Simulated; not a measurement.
# Magnetic order in a calculation of FeO

FeO in the triclinic space group P1̄. Collinear spins, PBEsol+U. Red arrows stand for moments up, blue ones for moments down; the arrows' direction in space is only a way to draw them. Other atoms are drawn small. Thin lines mark a cell that repeats in the calculation.

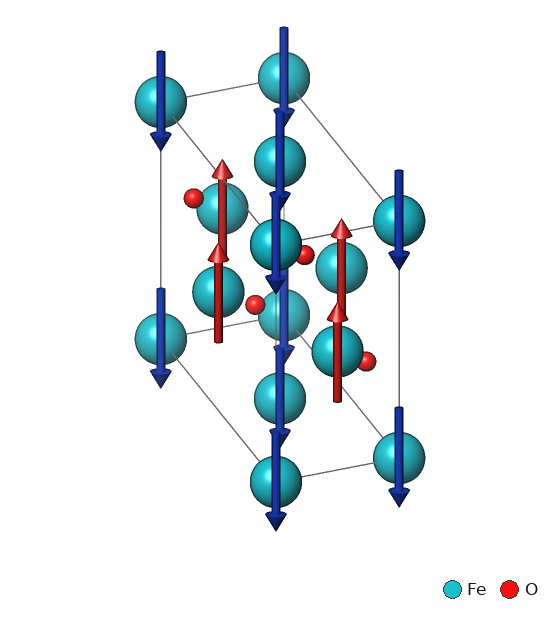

The Fe atoms carry 3.39 μB each, as the program attributes them to the atoms. Counted once each, as many moments point up as down, so the order is antiferromagnetic; the picture shows some atoms more than once. Seen from any one Fe atom, both Fe at 3.08 Å are antiparallel; of the 8 Fe at 3.10 Å, 6 are parallel and 2 antiparallel; both Fe at 3.16 Å are antiparallel. One run doesn't tell whether another order has a lower energy.

Measured cost: 64 s on 4 threads of Arm Neoverse V1, shared host (SCF, PBEsol+U, spin-polarised, FeO, 8 atoms, k-mesh 10×6×6, cutoff 420 eV).
